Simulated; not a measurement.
# ClH5N2OSi: single points with varied inputs, part 2 of 2

Gaussian basis; the settings change from run to run. Earlier steps stand in the parts before.

## 7. r2SCAN50/aug-cc-pVDZ

Set apart from the defaults: charge -1, multiplicity 2, restricted open-shell orbitals, density fitting with def2-universal-jkfit.

Contents of in.yaml:

```yaml
crystal:
  periodic: [false, false, false]
  atoms:
    - {symbol: N, position_ang: [-1.157944, -0.516498, -0.916489]}
    - {symbol: Si, position_ang: [0.183010, 0.154212, -0.141845]}
    - {symbol: N, position_ang: [-0.076233, 0.075962, 1.530006]}
    - {symbol: O, position_ang: [1.451565, -0.640982, -0.804656]}
    - {symbol: Cl, position_ang: [0.557237, 2.172445, -0.465107]}
    - {symbol: H, position_ang: [-2.091913, -0.278331, -0.631002]}
    - {symbol: H, position_ang: [-1.105233, -0.808124, -1.877648]}
    - {symbol: H, position_ang: [0.312191, 0.760552, 2.154920]}
    - {symbol: H, position_ang: [-0.275035, -0.800295, 1.983233]}
    - {symbol: H, position_ang: [2.285355, -0.170041, -0.828413]}
basis:
  gaussian: {orbitals: aug-cc-pVDZ, fitting: {mean_field: def2-universal-jkfit}}
total_charge: -1
magnetization: {spin_polarized: false, initial_magnetization: 1}
hamiltonian: {xc: {name: r2SCAN50}}
output: {forces: true}
```

The run is started by

```bash
$ dft run in.yaml --threads 4 --pin off --events-out ev --progress --plain --max-ram 10444MiB
```

What it wrote (excerpt; [...] marks lines left out):

```text
Functional definition: r2SCAN50
  name "r2SCAN50"
  cite "Bursch, Neugebauer, Ehlert & Grimme, J. Chem. Phys. 156, 134105 (2022) doi:10.1063/5.0086040"
  cite "Furness, Kaplan, Ning, Perdew & Sun, J. Phys. Chem. Lett. 11, 8208 (2020) doi:10.1021/acs.jpclett.0c02405"
  cite "Furness, Kaplan, Ning, Perdew & Sun, J. Phys. Chem. Lett. 11, 9248 (2020) doi:10.1021/acs.jpclett.0c03077"
  parent r2scan
[...]
577 factors; integrals over basis functions are off by at most 1.9e-1 eV
[...]
mean field -25508.25098067 eV, -937.4109334260 hartree, gradient 2.1e-5 eV, S^2 0.750000; 10 other end points of the search recorded, 0 dependent functions left out
[...]
reference -25508.25099927 eV, -937.4109341098 hartree; 30, 29 occupied and 138, 139 virtual orbitals, 577 factors
Total energy: -25508.25099927 eV, -937.4109341098 hartree
Atom 0 at    -1.157944    -0.516498    -0.916489 Å, force    -0.360769    -0.140646    -0.342197 eV/Å
Atom 1 at     0.183010     0.154212    -0.141845 Å, force    -0.386759    -0.161896     0.408995 eV/Å
Atom 2 at    -0.076233     0.075962     1.530006 Å, force    -0.061901     0.136189     0.382271 eV/Å
Atom 3 at     1.451565    -0.640982    -0.804656 Å, force     0.884415    -0.072502    -0.428258 eV/Å
Atom 4 at     0.557237     2.172445    -0.465107 Å, force     0.084199     0.445979    -0.101142 eV/Å
Atom 5 at    -2.091913    -0.278331    -0.631002 Å, force     0.128577    -0.043874    -0.019378 eV/Å
Atom 6 at    -1.105233    -0.808124    -1.877648 Å, force    -0.018402     0.067251     0.150692 eV/Å
Atom 7 at     0.312191     0.760552     2.154920 Å, force    -0.008803    -0.136337    -0.044486 eV/Å
Atom 8 at    -0.275035    -0.800295     1.983233 Å, force     0.039963     0.115724    -0.075554 eV/Å
Atom 9 at     2.285355    -0.170041    -0.828413 Å, force    -0.300520    -0.209887     0.069055 eV/Å
Dipole moment:     0.269133     0.640585    -0.572827 e Å
```

It took 7 s on 4 threads of AMD EPYC 9R45, shared host; peak memory 0.54 GiB.

Largest force 0.985 eV/Å.

## 8. B97/aug-cc-pVTZ

Options: multiplicity 3, atoms shaken by 0.08 Å, density fitting with def2-universal-jkfit, finite nuclei, a point charge of 2.00 e beside it.

Contents of in.yaml:

```yaml
crystal:
  periodic: [false, false, false]
  atoms:
    - {symbol: N, position_ang: [-1.126552, -0.549526, -0.747936]}
    - {symbol: Si, position_ang: [0.320210, 0.174713, -0.092124]}
    - {symbol: N, position_ang: [0.146861, -0.015061, 1.584426]}
    - {symbol: O, position_ang: [1.367140, -0.540842, -0.791388]}
    - {symbol: Cl, position_ang: [0.541379, 2.176702, -0.620599]}
    - {symbol: H, position_ang: [-2.112807, -0.330658, -0.521260]}
    - {symbol: H, position_ang: [-1.131202, -0.925970, -1.802446]}
    - {symbol: H, position_ang: [0.335274, 0.852821, 2.233807]}
    - {symbol: H, position_ang: [-0.221525, -0.869302, 1.932066]}
    - {symbol: H, position_ang: [2.298153, -0.262263, -0.747338]}
basis:
  gaussian: {orbitals: aug-cc-pVTZ, fitting: {mean_field: def2-universal-jkfit}, nuclear_model: gaussian, point_charges: [{charge: 2.00, position_ang: [6.357, -0.983, -0.832]}]}
magnetization: {spin_polarized: true, initial_magnetization: 2}
hamiltonian: {xc: {name: B97}}
```

Launched as before.

What it wrote (excerpt; [...] marks lines left out):

```text
Functional definition: B97
  name "B97"
  cite "Becke, J. Chem. Phys. 107, 8554 (1997) doi:10.1063/1.475007"
[...]
      + integral(e_c_pw_opposite_spin*poly(b97_u_opposite, cos0, cos1, cos2))
577 factors; integrals over basis functions are off by at most 9.5e-1 eV
[...]
mean field -25511.19082513 eV, -937.5189707172 hartree, gradient 6.1e-5 eV, S^2 2.007010; 3 other end points of the search recorded, 0 dependent functions left out
reference -25511.19090691 eV, -937.5189737225 hartree; 30, 28 occupied and 323, 325 virtual orbitals, 577 factors
Total energy: -25511.19090691 eV, -937.5189737225 hartree
```

It took 16 s on 4 threads of AMD EPYC 9R45, shared host; peak memory 1 GiB.

⟨S²⟩ 2.007.

## 9. revPBE/6-31G*

Options: density fitting with cc-pVTZ-jkfit.

Contents of in.yaml:

```yaml
crystal:
  periodic: [false, false, false]
  atoms:
    - {symbol: N, position_ang: [-1.157944, -0.516498, -0.916489]}
    - {symbol: Si, position_ang: [0.183010, 0.154212, -0.141845]}
    - {symbol: N, position_ang: [-0.076233, 0.075962, 1.530006]}
    - {symbol: O, position_ang: [1.451565, -0.640982, -0.804656]}
    - {symbol: Cl, position_ang: [0.557237, 2.172445, -0.465107]}
    - {symbol: H, position_ang: [-2.091913, -0.278331, -0.631002]}
    - {symbol: H, position_ang: [-1.105233, -0.808124, -1.877648]}
    - {symbol: H, position_ang: [0.312191, 0.760552, 2.154920]}
    - {symbol: H, position_ang: [-0.275035, -0.800295, 1.983233]}
    - {symbol: H, position_ang: [2.285355, -0.170041, -0.828413]}
basis:
  gaussian: {orbitals: "6-31G*", fitting: {mean_field: cc-pVTZ-jkfit}}
hamiltonian: {xc: {name: revPBE}}
output: {forces: true}
```

The command is unchanged.

What it wrote (excerpt; [...] marks lines left out):

```text
Functional definition: revPBE
  name "revPBE"
  cite "Zhang & Yang, Phys. Rev. Lett. 80, 890 (1998) doi:10.1103/PhysRevLett.80.890"
  cite "Perdew, Burke & Ernzerhof, Phys. Rev. Lett. 77, 3865 (1996) doi:10.1103/PhysRevLett.77.3865"
[...]
629 factors; integrals over basis functions are off by at most 1.6e-1 eV
[...]
mean field -25506.11617092 eV, -937.3324806149 hartree, gradient 1.7e-5 eV, S^2 0.000000; 0 other end points of the search recorded, 0 dependent functions left out
[...]
reference -25506.11621222 eV, -937.3324821326 hartree; 29, 29 occupied and 64, 64 virtual orbitals, 629 factors
Total energy: -25506.11621222 eV, -937.3324821326 hartree
Atom 0 at    -1.157944    -0.516498    -0.916489 Å, force    -0.253117    -0.378146    -0.019653 eV/Å
Atom 1 at     0.183010     0.154212    -0.141845 Å, force    -0.097743     0.299902     0.083285 eV/Å
Atom 2 at    -0.076233     0.075962     1.530006 Å, force    -0.323773     0.127273     0.338532 eV/Å
Atom 3 at     1.451565    -0.640982    -0.804656 Å, force     0.244530    -1.089876    -0.544703 eV/Å
Atom 4 at     0.557237     2.172445    -0.465107 Å, force     0.126277     0.766387    -0.101125 eV/Å
Atom 5 at    -2.091913    -0.278331    -0.631002 Å, force    -0.534568     0.131994     0.151627 eV/Å
Atom 6 at    -1.105233    -0.808124    -1.877648 Å, force     0.017929    -0.155897    -0.550178 eV/Å
Atom 7 at     0.312191     0.760552     2.154920 Å, force     0.218391     0.373600     0.387955 eV/Å
Atom 8 at    -0.275035    -0.800295     1.983233 Å, force    -0.093752    -0.506483     0.254403 eV/Å
Atom 9 at     2.285355    -0.170041    -0.828413 Å, force     0.695827     0.431249    -0.000143 eV/Å
Dipole moment:    -0.069514    -0.238295     0.205138 e Å
```

Run time: 0.3 s. Hardware: 4 threads of AMD EPYC 9R45, shared host.

Largest force 1.243 eV/Å, dipole 1.55 D.

## 10. rPW86-PBE/cc-pVTZ-DK

Edit in.yaml of step 9 so:

```diff
@@ -14,4 +14,4 @@
 basis:
-  gaussian: {orbitals: "6-31G*", fitting: {mean_field: cc-pVTZ-jkfit}}
-hamiltonian: {xc: {name: revPBE}}
+  gaussian: {orbitals: cc-pVTZ-DK}
+hamiltonian: {xc: {name: rPW86-PBE}}
 output: {forces: true}
```

Launched as before.

What it wrote (excerpt; [...] marks lines left out):

```text
Functional definition: rPW86-PBE
  name "rPW86-PBE"
  cite "Murray, Lee & Langreth, J. Chem. Theory Comput. 5, 2754 (2009) doi:10.1021/ct900365q"
  cite "Perdew, Burke & Ernzerhof, Phys. Rev. Lett. 77, 3865 (1996) doi:10.1103/PhysRevLett.77.3865"
  parent pbe
[...]
1370 factors; their error is unknown
[...]
mean field -25603.48147035 eV, -940.9105893724 hartree, gradient 2.2e-5 eV, S^2 0.000000; 0 other end points of the search recorded, 0 dependent functions left out
[...]
reference -25603.48157748 eV, -940.9105933091 hartree; 29, 29 occupied and 199, 199 virtual orbitals, 1370 factors
Total energy: -25603.48157748 eV, -940.9105933091 hartree
Relativity: scalar
Atom 0 at    -1.157944    -0.516498    -0.916489 Å, force    -0.342796    -0.308901    -0.152296 eV/Å
Atom 1 at     0.183010     0.154212    -0.141845 Å, force    -0.149096     0.191277     0.119437 eV/Å
Atom 2 at    -0.076233     0.075962     1.530006 Å, force    -0.193620     0.004678     0.445517 eV/Å
Atom 3 at     1.451565    -0.640982    -0.804656 Å, force     0.381869    -0.723752    -0.399279 eV/Å
Atom 4 at     0.557237     2.172445    -0.465107 Å, force     0.116608     0.705013    -0.110139 eV/Å
Atom 5 at    -2.091913    -0.278331    -0.631002 Å, force    -0.225490     0.045033     0.037524 eV/Å
Atom 6 at    -1.105233    -0.808124    -1.877648 Å, force    -0.023711    -0.058328    -0.228337 eV/Å
Atom 7 at     0.312191     0.760552     2.154920 Å, force     0.091829     0.138732     0.166807 eV/Å
Atom 8 at    -0.275035    -0.800295     1.983233 Å, force    -0.035932    -0.195782     0.136429 eV/Å
Atom 9 at     2.285355    -0.170041    -0.828413 Å, force     0.380339     0.202030    -0.015663 eV/Å
Dipole moment:    -0.071598    -0.195138     0.178897 e Å
```

It took 1.9 s on 4 threads of AMD EPYC 9R45, shared host; peak memory 0.37 GiB.

Largest force 0.911 eV/Å, dipole 1.32 D.

## 11. All runs side by side

```csv
level,charge,multiplicity,geometry,functions,energy (eV),time
B2PLYP/ANO-RCC-VTZP,0,1,shaken,228,-25564.637,10 s
RPA/6-31G*,0,1,relaxed,93,-25470.710,0.2 s
r2SCANh/cc-pVTZ-DK,0,1,shaken,228,-25568.387,6 s
RPBE/def2-SVPD,0,1,relaxed,154,-25502.949,0.7 s
wB97X/6-31++G**,0,3,shaken,133,-25504.782,6.5 s
r2SCAN50/aug-cc-pVDZ,-1,2,relaxed,168,-25508.251,7 s
B97/aug-cc-pVTZ,0,3,"shaken, point charge",353,-25511.191,16 s
revPBE/6-31G*,0,1,relaxed,93,-25506.116,0.3 s
rPW86-PBE/cc-pVTZ-DK,0,1,relaxed,228,-25603.482,1.9 s
```

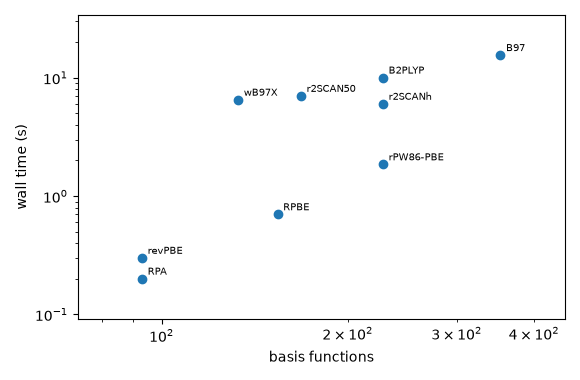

Wall time against the number of basis functions (shared host).

## 12. What came out

What follows sums up all 2 parts.

```
                                         quantity                  value
                                             runs                      9
                                         quickest      RPA/6-31G*, 0.2 s
                                          slowest  B97/aug-cc-pVTZ, 16 s
spread of total energies, same state and geometry               132.8 eV
                  dipole, same state and geometry         1.32 to 1.55 D
```

In words: Run time spans a factor of 78, from RPA/6-31G* to B97/aug-cc-pVTZ. The jobs differ in tasks and options as well as level. The totals spread over 133 eV; they can't be compared across methods or bases. Some of these runs are scalar-relativistic and others not, which shifts the totals of all-electron atoms past neon by eV; core potentials, where a basis has them, take the core out of the total altogether. At the PBE0-D4/def2-TZVP geometry and in the same state, runs without warnings or point charges leave forces up to 1.33 eV/Å (RPBE/def2-SVPD), against 10.0 eV/Å where the atoms were moved. At that geometry and state the dipole changes by 17 % between the lowest and highest value.
